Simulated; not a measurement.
Consider GdTlSe2, space group R-3m.

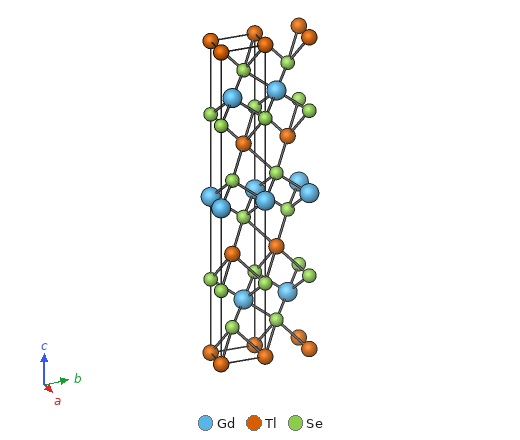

The structure (gadolinium blue, thallium orange, selenium green). Bonds to atoms that aren't drawn are left out. 1×2×1 conventional cells are drawn. Some periodic images of atoms are drawn too.

```
Gd Tl Se
1.0
     2.10778    1.21693    7.72529
    -2.10778    1.21693    7.72529
     0.00000   -2.43385    7.72529
Gd Tl Se
1 1 2
Cartesian
  0.0000 0.0000 11.5879
  0.0000 0.0000 0.0000
  0.0000 0.0000 17.7220
  0.0000 0.0000 5.4538
```

Method: PBEsol with U = 6 eV on Gd f; plane-wave spin-polarised DFT, collinear, default PAW files, self-consistent single point. Run with cutoff 420 eV, 6×6×6 k-mesh, Fermi-Dirac occupations, smearing width 0.02 eV, search for lower states off, initial order ferro +, supercell matrix ([1, 0, 0], [0, 1, 0], [0, 0, 1]), start orbitals atoms, starting moments 7 0 0 0 μB. The run is spin-polarised. Functional: PBEsol with U = 6 eV on Gd f. The cell is a computed entry of a database, at its computed volume; whether it is the phase that this substance takes at low temperature was not checked, so the results belong to this structure alone. The program's own search for lower states was off in the run that this rests on. The 4f shell is half filled, so it carries no orbital moment to first order.

Predict the site moment.

By Hund's rule a half-filled 4f shell holds seven parallel spins, so Gd carries about 7 μB. The site moments add up to 6.92 μB, near the cell's 7.00 μB; the rest lies between the atoms. Symmetry leaves 3 kinds of site among the 4 atoms, and equivalent atoms carry values of equal size. Of the site moment by atom, the largest in size is 7.01 μB, on Gd1.

Site moment by atom:

| atom | site moment (μB) |
| --- | --- |
| Gd1 | 7.01 |
| Tl2 | -0.01 |
| Se3 | -0.04 |
| Se4 | -0.04 |

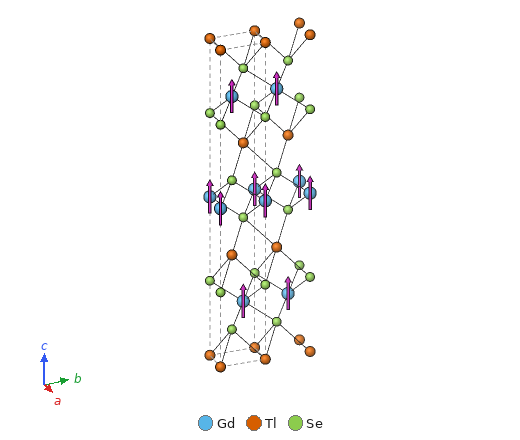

Site moment as arrows, the longest 7.01 μB. Up and down stand for the sign. Arrows give size and sign along the axis of quantisation, drawn up and down the page.

Cost of the run (SCF, PBEsol+U, spin-polarised, GdTlSe2, 4 atoms, k-mesh 6×6×6, cutoff 420 eV): 21 s of wall time on 2 threads of Arm Neoverse V1, shared host.

[Logs and program files are shortened in this print: banners, set-up blocks, solver, clock and traceback lines can be left out without a mark of their own.]

[Logs are printed without paths, hosts, clocks, repeated set-up lines and the standing remarks that a program may print on its own settings, such as how far it seeks lower states.]

[Hosts, paths, dates, database ids (printed as entryN), source tags and the programs' standing remarks are cut or masked in the printed files.]

[Where a cell is said to come from a database of computed structures, the database is the Materials Project.]
